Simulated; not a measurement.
Ga$_{2}$N$_{3}$: single-point calculation

Ga$_{2}$N$_{3}$ (slab, 5 atoms in the cell), computed with DFT, PBE, plane waves, PAW, PAW set soft_1, spin-polarised.

The structure derives from a Materials Project entry. Figures and captions count atoms from 1; the log counts them from 0 in places.

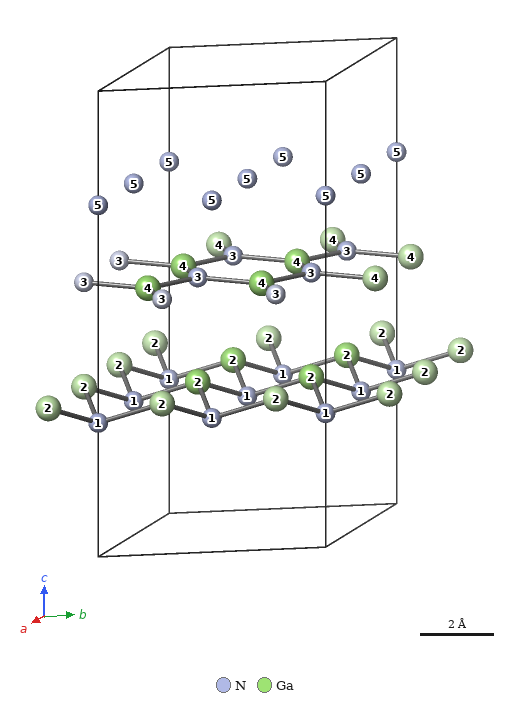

Fig. 1: The structure as given in the input (ball-and-stick view of the 2 × 2 repeat of the cell, with the vacuum cut short, seen slightly off an axis; neighbours outside the cell are drawn fainter; atoms are numbered from 1 in the order of the input).

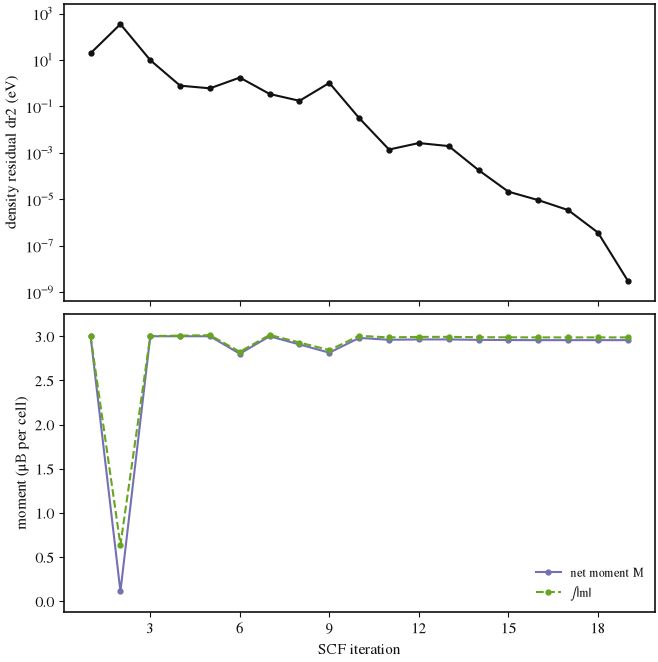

Fig. 2: Convergence of the self-consistent field: density residual dr2 and magnetic moment against the SCF iteration. The residual falls unevenly and jumps up by a factor of two or more 3 times on the way down. The net moment starts and ends at 3.0 μB per cell, with excursions between 0.1 and 3.0 on the way.

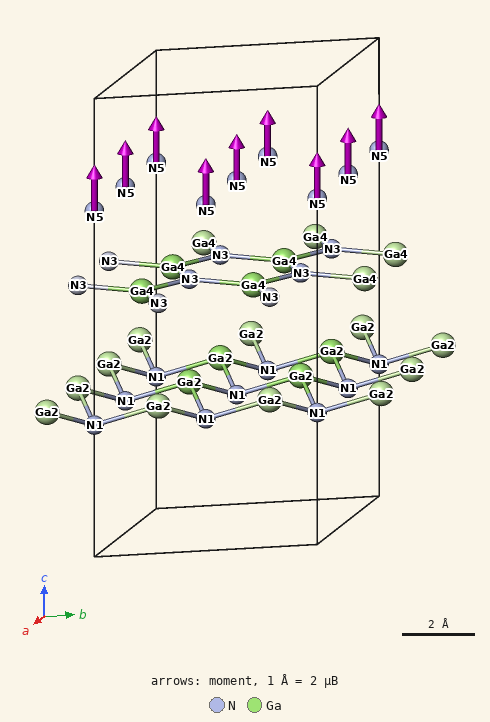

Fig. 3: Magnetic moments of the sites as pink arrows (ball-and-stick view of the 2 × 2 repeat of the cell, with the vacuum cut short, seen slightly off an axis; neighbours outside the cell are drawn fainter; atoms are numbered from 1 in the order of the input); small moments hardly show. The run is collinear, so the axis drawn is arbitrary. Site moments: N5 (2.68 μB); N3 (0.08 μB). They are counted near the atoms and needn't add up to the moment of the cell.

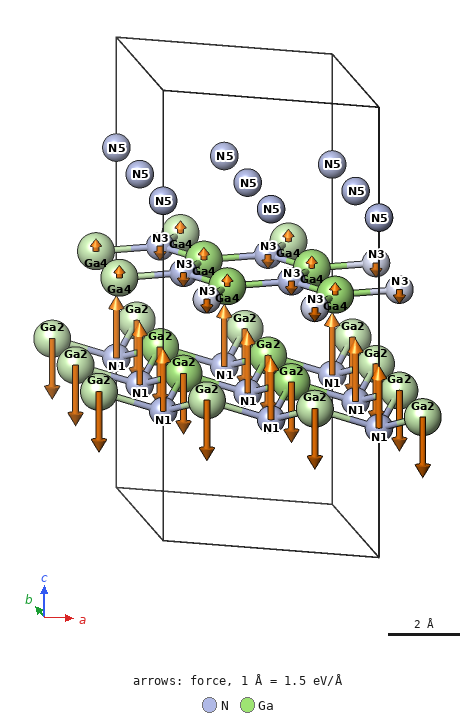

Fig. 4: Forces on the atoms as orange arrows (ball-and-stick view of the 2 × 2 repeat of the cell, with the vacuum cut short, seen slightly off an axis; neighbours outside the cell are drawn fainter; atoms are numbered from 1 in the order of the input); the smallest are left out. The largest act on N1 (2.76 eV/Å); Ga2 (2.68 eV/Å). The geometry is not a stationary point of this energy.

These pictures come from the run below.

Input:
```yaml
crystal:
  lattice:
    - [3.2165072889, 0.0, 0.0]
    - [-1.6082536444, 2.7855770236, 0.0]
    - [0.0, 0.0, 19.1000974262]
  atoms:
    - { symbol: "N", position: [0.0, 0.0, 0.2094230155] }
    - { symbol: Ga, position: [0.3333333333, 0.6666666667, 0.2437980654] }
    - { symbol: "N", position: [0.3333333333, 0.6666666667, 0.3979088303] }
    - { symbol: Ga, position: [0.6666666667, 0.3333333333, 0.3952208477] }
    - { symbol: "N", position: [1.0, 1.0, 0.5306845199], spin: 3.0 }
  symmetry: { detect: false }
kpoints:
  mp_grid: { grid: [9, 9, 1] }
hamiltonian:
  xc: pbe
  pseudopotentials: { kind: paw, paw: { folder: soft_1 } }
scf:
  occupations: { method: gaussian, width: 0.05 }
output:
  forces: true
  eigenvalues: true
magnetization:
  spin_polarized: true
efield:
  axis: 3
  dipole_correction: true
  ramp_width: 0.04
accuracy: high
```

Command:
```bash
dft run input.yaml --threads 1 --pin off --max-ram 3072MiB --backend cpu --events-out ev --progress --plain --runs-dir out
```

What the program printed:
```
Engine: dft, aarch64-unknown-linux-gnu
Pseudopotentials: kind: paw
Pseudopotential: N, paw, valence charge 5, recommended cutoff 420 eV (normal), [file]
Pseudopotential: Ga, paw, valence charge 13, recommended cutoff 420 eV (normal), [file]
Functional definition: PBE
  parameter kappa = 0.804
  parameter beta = 0.06672455060314922
  exchange = pbe_x(kappa = kappa, mu = beta*pi^2/3)
  correlation = pbe_c(beta = beta)
Crystal: 5 atoms, lattice volume = 171.134 Å³
Basis set: ecut = 420 eV, 3423 PW (Γ), exchange–correlation on 50×50×288 points (8 copies of the dense FFT grid, shifted against one another)
Bands: 27, of which v1, the nominal top of the filled ones, is band 21 counted from 1 (20 counted from 0)
Symmetry: 1 space group operations
k-points: 41 of 81 (time reversal used)
Non-local potential: N, projectors of the file, l = 0: 2, l = 1: 2, l = 2: 1
Non-local potential: Ga, projectors of the file, l = 0: 2, l = 1: 2, l = 2: 3, l = 3: 1
PAW form: soft (Blöchl's): semilocal exchange-correlation on the pseudo side does not see the compensation charge
PAW one-centre angular grid: N, 110 points (default); XC on 64 Gauss nodes
PAW one-centre angular grid: Ga, 590 points (default); XC on 64 Gauss nodes
Starting moments: Σ|m| = 3 μB on 1 of 5 sites
Initial wavefunctions: pseudopotential atomic-orbital guess
Functional: x = pbe(κ = 0.804, μ = 0.2195149727645171), c = pbe(β = 0.06672455060314922)
SCF iter   1: F=—  HF=-8716.969093 eV  |F-HF|=—  |Δ(HF+E_count)|=         —  Δρ=4.49e-2 (↑4.49e-2 ↓4.38e-2)  dr2=1.95e1  dr2_m=1.35e-2  M=3.000 μB ∫|m|=3.002 μB  β_m=0.30  ethr=3.10e-3  p=0.000 e·Å  D=3.02e-6 V/Å  ΔV_dip=-0.00 eV  dr2_dipole=8.76e-1  V_vac-E_F(+/−)=7.85/7.85 eV  ⟨swp⟩=6.9  Hψ=10119  notcnv=0
efield: sawtooth ramp at fractional position 0.8501 (placed from the atoms, in the widest stretch of the axis that holds none; the zero of the levels goes with the place), width 0.0400; the density the first Hamiltonian is built on has a dipole p = 0.000 e·Å; the dipole correction subtracts the counter field D = 3.02e-6 V/Å, which shifts the + side's vacuum level by -0.00 eV against the − side's; the planar-averaged density in the ramp window peaks in size at 3.4e-6 e/Å³
preconditioner: auto → none  [insulator: Δε(μ)=0.924 eV  Ē_g=14.270 eV  σ=0.050 eV  W_gap=1.00  n_scr=12 (ndim 8)  ℏωp=18.2 eV  f_vac=0.531  D(μ)=0.00/eV (n_scr^D=0)  ε∞_Penn≈2.6]
SCF iter   2: F=—  HF=-8719.439696 eV  |F-HF|=—  |Δ(HF+E_count)|=    2.47e0  Δρ=1.17e-1 (↑5.41e-2 ↓1.17e-1)  dr2=3.49e2  dr2_m=3.94e0  M=0.110 μB ∫|m|=0.637 μB  β_m=0.30  ethr=3.10e-3  p=0.386 e·Å  D=4.08e-1 V/Å  ΔV_dip=-7.80 eV  dr2_dipole=1.80e2  V_vac-E_F(+/−)=3.17/10.97 eV  ⟨swp⟩=4.0  Hψ=5923  notcnv=0  defer=155  κ⁻¹=1.0e0(r=1)
preconditioner: auto → LDOS  [metal: Δε(μ)=0.044 eV  Ē_g=14.087 eV  σ=0.050 eV  W_gap=0.45  n_scr=12 (ndim 8)  ℏωp=18.2 eV  f_vac=0.536  D(μ)=6.37/eV (n_scr^D=56)]
spin=Collinear: LDOS preconditioning applied to the charge; magnetization (m = ρ↑ − ρ↓) channel mixes plain (no charge-response kernel on spin).
SCF iter   3: F=—  HF=-8714.163040 eV  |F-HF|=—  |Δ(HF+E_count)|=    5.28e0  Δρ=3.56e-2 (↑3.52e-2 ↓3.56e-2)  dr2=9.86e0  dr2_m=5.67e-1  M=3.000 μB ∫|m|=3.002 μB  β_m=1.00  ethr=3.10e-3  p=0.022 e·Å  D=2.30e-2 V/Å  ΔV_dip=-0.44 eV  dr2_dipole=6.87e-1  V_vac-E_F(+/−)=7.30/7.74 eV  ⟨swp⟩=3.3  Hψ=5414  notcnv=0  defer=176  κ⁻¹=7.9e-4(r=2)
SCF iter   4: F=—  HF=-8712.443921 eV  |F-HF|=—  |Δ(HF+E_count)|=    1.72e0  Δρ=1.01e-2 (↑9.73e-3 ↓1.01e-2)  dr2=7.85e-1  dr2_m=7.43e-4  M=3.000 μB ∫|m|=3.007 μB  β_m=1.00  ethr=3.10e-3  p=0.045 e·Å  D=4.77e-2 V/Å  ΔV_dip=-0.91 eV  dr2_dipole=1.26e-1  V_vac-E_F(+/−)=6.58/7.49 eV  ⟨swp⟩=3.1  Hψ=5257  notcnv=0  defer=146  κ⁻¹=1.6e-4(r=3)
SCF iter   5: F=—  HF=-8712.430241 eV  |F-HF|=—  |Δ(HF+E_count)|=   1.37e-2  Δρ=6.44e-3 (↑6.27e-3 ↓6.44e-3)  dr2=6.03e-1  dr2_m=5.11e-4  M=3.000 μB ∫|m|=3.012 μB  β_m=1.20  ethr=1.92e-3  p=0.040 e·Å  D=4.20e-2 V/Å  ΔV_dip=-0.80 eV  dr2_dipole=2.23e-1  V_vac-E_F(+/−)=6.29/7.09 eV  ⟨swp⟩=2.2  Hψ=3258  notcnv=0  defer=158
Mixer restart at iter 5: flushing history
spin-set hold released at iteration 5 (site moments contracting): the magnetisation degrees of freedom join the quasi-Newton model from the next iteration; the mixer history was flushed
SCF iter   6: F=—  HF=-8712.459679 eV  |F-HF|=—  |Δ(HF+E_count)|=   2.94e-2  Δρ=9.11e-3 (↑6.55e-3 ↓9.11e-3)  dr2=1.75e0  dr2_m=1.73e-2  M=2.802 μB ∫|m|=2.824 μB  β_m=0.14  ethr=1.47e-3  p=0.121 e·Å  D=1.28e-1 V/Å  ΔV_dip=-2.44 eV  dr2_dipole=8.43e-1  V_vac-E_F(+/−)=5.37/7.81 eV  ⟨swp⟩=3.2  Hψ=3266  notcnv=0  defer=158  recentre
density mixer auto → msr1: a metal under ldos (density of states about μ 0.76 of a free-electron gas's, 12 screened modes)
SCF iter   7: F=—  HF=-8712.407629 eV  |F-HF|=—  |Δ(HF+E_count)|=   5.20e-2  Δρ=5.02e-3 (↑4.85e-3 ↓5.02e-3)  dr2=3.44e-1  dr2_m=6.25e-4  M=3.000 μB ∫|m|=3.015 μB  β_m=0.23  ethr=1.47e-3  p=0.057 e·Å  D=6.05e-2 V/Å  ΔV_dip=-1.16 eV  dr2_dipole=1.25e-1  V_vac-E_F(+/−)=5.99/7.15 eV  ⟨swp⟩=2.2  Hψ=3168  notcnv=0  defer=158
SCF iter   8: F=—  HF=-8712.405158 eV  |F-HF|=—  |Δ(HF+E_count)|=   2.47e-3  Δρ=3.84e-3 (↑2.59e-3 ↓3.84e-3)  dr2=1.75e-1  dr2_m=3.75e-3  M=2.907 μB ∫|m|=2.929 μB  β_m=0.33  ethr=8.39e-4  p=0.091 e·Å  D=9.57e-2 V/Å  ΔV_dip=-1.83 eV  dr2_dipole=7.74e-2  V_vac-E_F(+/−)=5.51/7.34 eV  ⟨swp⟩=2.1  Hψ=2903  notcnv=0  defer=157
SCF iter   9: F=—  HF=-8712.446414 eV  |F-HF|=—  |Δ(HF+E_count)|=   4.13e-2  Δρ=6.16e-3 (↑3.06e-3 ↓6.16e-3)  dr2=1.03e0  dr2_m=1.07e-2  M=2.814 μB ∫|m|=2.843 μB  β_m=0.33  ethr=4.27e-4  p=0.098 e·Å  D=1.04e-1 V/Å  ΔV_dip=-1.98 eV  dr2_dipole=5.11e-1  V_vac-E_F(+/−)=5.32/7.30 eV  ⟨swp⟩=2.0  Hψ=2788  notcnv=0  defer=161  recentre
SCF iter  10: F=—  HF=-8712.417190 eV  |F-HF|=—  |Δ(HF+E_count)|=   2.92e-2  Δρ=1.03e-3 (↑9.15e-4 ↓1.03e-3)  dr2=3.16e-2  dr2_m=2.70e-4  M=2.981 μB ∫|m|=3.005 μB  β_m=0.42  ethr=4.27e-4  p=0.071 e·Å  D=7.52e-2 V/Å  ΔV_dip=-1.44 eV  dr2_dipole=1.43e-2  V_vac-E_F(+/−)=5.64/7.07 eV  ⟨swp⟩=2.3  Hψ=2532  notcnv=0  defer=161
SCF iter  11: F=—  HF=-8712.417177 eV  |F-HF|=—  |Δ(HF+E_count)|=   1.22e-5  Δρ=3.14e-4 (↑3.07e-4 ↓3.14e-4)  dr2=1.40e-3  dr2_m=4.45e-5  M=2.960 μB ∫|m|=2.987 μB  β_m=0.49  ethr=7.70e-5  p=0.073 e·Å  D=7.75e-2 V/Å  ΔV_dip=-1.48 eV  dr2_dipole=4.58e-4  V_vac-E_F(+/−)=5.60/7.08 eV  ⟨swp⟩=1.2  Hψ=2723  notcnv=0  defer=161
SCF iter  12: F=—  HF=-8712.417454 eV  |F-HF|=—  |Δ(HF+E_count)|=   2.77e-4  Δρ=2.76e-4 (↑2.44e-4 ↓2.76e-4)  dr2=2.66e-3  dr2_m=3.08e-5  M=2.964 μB ∫|m|=2.993 μB  β_m=0.49  ethr=3.41e-6  p=0.072 e·Å  D=7.64e-2 V/Å  ΔV_dip=-1.46 eV  dr2_dipole=1.28e-3  V_vac-E_F(+/−)=5.61/7.07 eV  ⟨swp⟩=2.0  Hψ=2434  notcnv=0  defer=161
SCF iter  13: F=—  HF=-8712.417470 eV  |F-HF|=—  |Δ(HF+E_count)|=   1.57e-5  Δρ=2.34e-4 (↑1.86e-4 ↓2.34e-4)  dr2=1.97e-3  dr2_m=2.04e-5  M=2.964 μB ∫|m|=2.993 μB  β_m=0.53  ethr=3.41e-6  p=0.072 e·Å  D=7.65e-2 V/Å  ΔV_dip=-1.46 eV  dr2_dipole=9.72e-4  V_vac-E_F(+/−)=5.61/7.07 eV  ⟨swp⟩=1.2  Hψ=2066  notcnv=0  defer=161
SCF iter  14: F=—  HF=-8712.417398 eV  |F-HF|=—  |Δ(HF+E_count)|=   7.15e-5  Δρ=8.62e-5 (↑3.65e-5 ↓8.62e-5)  dr2=1.82e-4  dr2_m=2.22e-6  M=2.959 μB ∫|m|=2.989 μB  β_m=0.52  ethr=3.41e-6  p=0.073 e·Å  D=7.75e-2 V/Å  ΔV_dip=-1.48 eV  dr2_dipole=8.97e-5  V_vac-E_F(+/−)=5.60/7.08 eV  ⟨swp⟩=1.0  Hψ=2057  notcnv=0  defer=161
SCF iter  15: F=—  HF=-8712.417390 eV  |F-HF|=—  |Δ(HF+E_count)|=   8.67e-6  Δρ=4.06e-5 (↑7.66e-6 ↓4.06e-5)  dr2=2.15e-5  dr2_m=7.34e-7  M=2.957 μB ∫|m|=2.988 μB  β_m=0.76  ethr=4.45e-7  p=0.074 e·Å  D=7.78e-2 V/Å  ΔV_dip=-1.49 eV  dr2_dipole=1.04e-5  V_vac-E_F(+/−)=5.60/7.08 eV  ⟨swp⟩=1.6  Hψ=2121  notcnv=0  defer=161
SCF iter  16: F=—  HF=-8712.417389 eV  |F-HF|=—  |Δ(HF+E_count)|=   4.16e-7  Δρ=1.85e-5 (↑1.41e-5 ↓1.85e-5)  dr2=9.30e-6  dr2_m=9.58e-8  M=2.956 μB ∫|m|=2.987 μB  β_m=0.61  ethr=5.24e-8  p=0.074 e·Å  D=7.81e-2 V/Å  ΔV_dip=-1.49 eV  dr2_dipole=4.11e-6  V_vac-E_F(+/−)=5.59/7.09 eV  ⟨swp⟩=2.0  Hψ=2496  notcnv=0  defer=161
SCF iter  17: F=—  HF=-8712.417389 eV  |F-HF|=—  |Δ(HF+E_count)|=   6.68e-7  Δρ=1.08e-5 (↑7.06e-6 ↓1.08e-5)  dr2=3.48e-6  dr2_m=3.45e-8  M=2.956 μB ∫|m|=2.987 μB  β_m=0.80  ethr=2.27e-8  p=0.074 e·Å  D=7.80e-2 V/Å  ΔV_dip=-1.49 eV  dr2_dipole=1.63e-6  V_vac-E_F(+/−)=5.59/7.09 eV  ⟨swp⟩=1.1  Hψ=2058  notcnv=0  defer=161
SCF iter  18: F=—  HF=-8712.417388 eV  |F-HF|=—  |Δ(HF+E_count)|=   2.19e-7  Δρ=3.41e-6 (↑2.25e-6 ↓3.41e-6)  dr2=3.74e-7  dr2_m=3.66e-9  M=2.956 μB ∫|m|=2.987 μB  β_m=0.84  ethr=8.49e-9  p=0.074 e·Å  D=7.80e-2 V/Å  ΔV_dip=-1.49 eV  dr2_dipole=1.84e-7  V_vac-E_F(+/−)=5.59/7.08 eV  ⟨swp⟩=1.4  Hψ=2131  notcnv=0  defer=161
SCF iter  19: F=-8712.417388 eV  HF=-8712.417388 eV  |F-HF|=2.70e-9  |Δ(HF+E_count)|=   3.01e-8  Δρ=4.84e-7 (↑4.07e-7 ↓4.84e-7)  dr2=3.17e-9  dr2_m=1.38e-10  M=2.956 μB ∫|m|=2.987 μB  ethr=2.44e-10  p=0.074 e·Å  D=7.80e-2 V/Å  ΔV_dip=-1.49 eV  dr2_dipole=9.88e-10  V_vac-E_F(+/−)=5.60/7.08 eV  ⟨swp⟩=10.9  Hψ=11394  notcnv=0
SCF 1 converged in 19 iterations: F = -8712.417388 eV  dr2 = 3.17e-9
  greatest PAW one-centre occupation: 0.996 electrons in one spin orbital (limit 2), on the Ga atom at site 3 (counted from 0), in its partial waves of l = 2
SCF converged after 19 iterations
Magnetization: 2.9562 μB (21.9781 up, 19.0219 down)
Absolute magnetization: 2.9873 μB (∫|ρ↑−ρ↓|, with the PAW one-centre terms)
Spin contamination: 0.0062 ħ² per cell (⟨S²⟩ above its minimum at these occupations)
Per-site moments (μB) at R_I (Å): [(0.024750193833638204, 0.8125014162876896), (-0.00023709944637714952, 0.8125014162876896), (0.07530751403186789, 0.7663263736171269), (0.0009278064953794785, 0.7663263736171269), (2.6810819600580023, 1.296594578169926)]
Free energy (F): -8712.417388 eV
Harris-Foulkes:  -8712.417388 eV  (|F-HF|=2.70e-9)
Internal energy: -8712.415362 eV  (E = F + TS)
E sigma→0 (E₀):  -8712.416375 eV
Entropy (-TS):   -0.002027 eV (-0.405 meV/atom)
Fermi energy:    -1.111699 eV
Dipole field:    D = 0.077937 V/Å  (p = 0.073708 e·Å, saw-weighted, corrected)
Work function:   Φ+ = 5.5955 eV   Φ− = 7.0841 eV
Levels:          The Fermi level and band energies are counted from a zero that moves with the ramp; work functions are not
--- Per-component energies (eV) ---
  E_band       = -455.798049
  E_kinetic    = 589.353396
  E_local      = -25370.295972  (includes V_loc(G=0)·N_el)
  E_nonlocal   = -72.801927
  E_hartree    = 12803.020969
  E_xc         = -297.315548
  E_vxc        = -327.527753  (∫ρ·V_xc dr)
  E_paw        = -4370.750308  (= ΣΔE_a)
  E_vpaw       = -882.329819  (= ΣTr[D̂ρ^β])
  E_aug_tail   = 0.002061  (compensation charges beyond the density's cutoff)
  E_efield     = 0.002872  (sawtooth field / dipole correction)
  E_vefield    = 1.754671  (∫n·V_field dr)
  E_ewald      = 8006.369094
  E_smearing   = -0.002027  (= −TS)
  E_closure    = -0.000000  (closes the sum)
  Σ components = -8712.417388   (vs F -8712.417388, Δ=0.00e0)
--- Forces (eV/Å), atoms counted from 1 ---
  atom   1  N      0.00000003     0.00000001     2.75992113
  atom   2  Ga    -0.00000008     0.00000001    -2.68225171
  atom   3  N      0.00000004     0.00000003    -0.63996416
  atom   4  Ga     0.00000002    -0.00000000     0.56024841
  atom   5  N     -0.00000001    -0.00000002     0.00202288
  max |Σ_I F_I| component: 2.34e-5 eV/Å
--- Band table (eV; the first three rows and the last of 82) ---
  k-point 0 ↑: bands = ["-18.0713", "-16.1189", "-16.1189", "-15.9270", "-15.8634", "-15.8634", "-15.7299", "-15.1271", "-14.6034", "-14.6034", "-14.4494", "-14.4494", "-14.0113", "-6.4081", "-4.5246", "-3.1292", "-3.1292", "-3.0832", "-2.9655", "-2.9655", "-1.0690", "-1.0690", "-0.0242", "1.4460", "4.0025", "4.7706", "5.4884"]
  k-point 1 ↑: bands = ["-17.9789", "-16.1221", "-16.0854", "-15.9048", "-15.8655", "-15.8415", "-15.6779", "-15.0689", "-14.6125", "-14.5906", "-14.4573", "-14.4428", "-13.9068", "-6.2343", "-4.6321", "-3.8364", "-3.3778", "-3.2865", "-3.0011", "-2.9475", "-1.8728", "-1.2497", "0.4925", "2.0594", "4.2262", "4.9533", "5.6775"]
  k-point 2 ↑: bands = ["-17.7580", "-16.1117", "-15.9987", "-15.9308", "-15.8705", "-15.6913", "-15.5833", "-14.8816", "-14.6104", "-14.5678", "-14.4734", "-14.4161", "-13.5903", "-6.0050", "-5.7114", "-4.2051", "-3.9374", "-3.8386", "-3.3147", "-3.1090", "-2.5566", "-1.6753", "1.0731", "2.9496", "4.4407", "5.0093", "5.8902"]
  k-point 40 ↓: bands = ["-17.3915", "-16.0581", "-15.9692", "-15.8889", "-15.8398", "-15.5029", "-14.5923", "-14.5642", "-14.4934", "-14.3571", "-14.2053", "-12.7260", "-11.0485", "-8.1161", "-6.1087", "-5.1534", "-3.7366", "-2.8174", "-2.0111", "-0.8826", "0.0326", "0.6556", "1.5196", "2.8431", "3.7791", "5.8411", "6.6608"]
```

Results in brief:

- outcome: converged
- electrons treated: 41
- free energy: −8712.4174 eV
- Fermi energy: −1.112 eV
- gap on the k-point mesh: none (metallic)
- net moment of the cell: 2.96 μB
- integrated absolute moment: 2.99 μB
- largest force (length of the vector): 2.760 eV/Å
- hardware: 1 thread of Arm Neoverse N1, 98 GiB of memory available, shared host
- wall time: 89 s
- peak memory: 0.56 GiB

Settings chosen away from the usual ones: accuracy set to high; crystal.symmetry set to {"detect": false}; basis.ecutwfc removed.
